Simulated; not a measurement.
# Infrared lines of ZrSeS

ZrSeS, trigonal, space group P3m1 (No. 156), a = 3.645 Å and c = 5.817 Å. Zone-centre modes computed with LDA by linear response (a plane-wave cutoff of 420 eV and 12 × 12 × 6 k-points), at the computed lattice constants. Each line is drawn with a width of 12 cm⁻¹, chosen for the plot; the lines are those of transverse modes, and the longitudinal ones of polar modes lie higher.

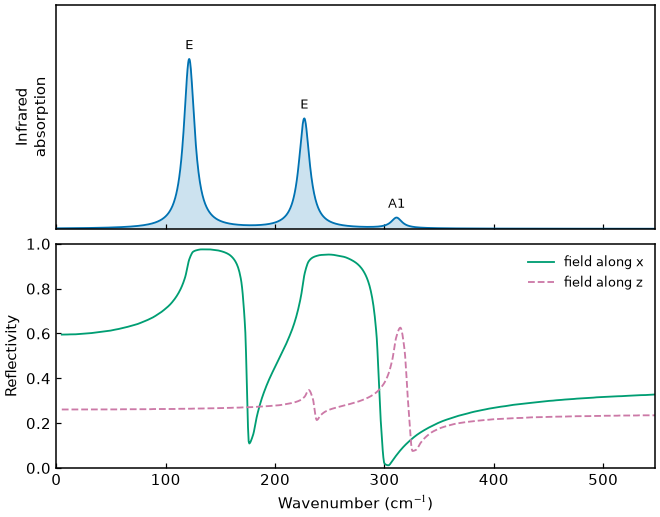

Of the 9 modes at the zone centre three are acoustic. The other 6 lie at four frequencies. The strongest infrared line is the E one at 121.5 cm⁻¹. With the field along x more than 80 % of the light is reflected from about 115 to 170 cm⁻¹ and from about 225 to 285 cm⁻¹: reststrahlen bands. The reflectivity treats each mode as an oscillator whose damping is assumed to be 2 % of its frequency.

| frequency (cm⁻¹) | modes | symmetry | infrared (strongest = 100) |
| --- | --- | --- | --- |
| 121.5 | 2 | E | 100 |
| 226.7 | 2 | E | 64 |
| 233.6 | 1 | A1 | 0.8 |
| 311.1 | 1 | A1 | 6.2 |

Whether ZrSeS takes this structure at room conditions isn't tested here.

Cost of the run (DFPT phonons, LDA, ZrSeS, 3 atoms, k-mesh 12×12×6, cutoff 420 eV): 3.4 min of wall time on 2 threads of Intel Xeon Platinum 8581C at 2.10GHz (Emerald Rapids), shared host.
